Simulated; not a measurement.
# Magnetic couplings in EuO

EuO (space group Fm3̄m, No. 225), with a = 5.144 Å. The couplings belong to the ferromagnetic state, computed with PBE+U (a plane-wave cutoff of 420 eV and 10 × 10 × 10 k-points), with U = 6 eV on Eu f; the moments are 6.75 μB on Eu, counted near the atoms alone. They come from small turns of the moments, whose directions were held while everything else could respond. J is defined by E = −Σ J(ij) e(i)·e(j), with unit vectors along the moments and each pair counted twice, so positive values favour parallel moments.

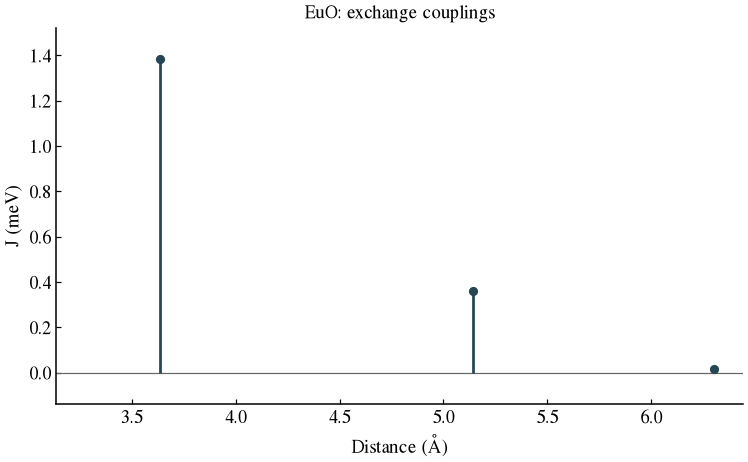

Pairs Eu–Eu at 3.64 Å (12 neighbours) have the strongest coupling: 1.38 meV, which favours parallel moments. The next strongest, 0.36 meV at 5.14 Å, also favours parallel moments. No pair farther apart than 5.14 Å has more than a tenth of the largest coupling. As a check, the couplings were set against total energies of other collinear orders: the costlier of the two lies 21.5 meV a magnetic atom above this state in self-consistent runs, and 23.0 meV by the couplings. The measured Curie temperature is about 69 K (arXiv:1611.07465).

Wall times of the underlying runs (PBE+U, spin-polarised, EuO, cutoff 420 eV), all on 2 threads of Arm Neoverse V1, shared host:

| run | atoms | k-mesh | wall time |
| --- | --- | --- | --- |
| SCF | 4 | 10×5×10 | 10 s |
| SCF | 4 | 10×10×5 | 7.6 s |
| SCF, exchange couplings and bands, from a saved state | 2 | 10×10×10 | 75 s |

Each time is that of one step. Some steps read the files of earlier runs, which need not all be listed here.
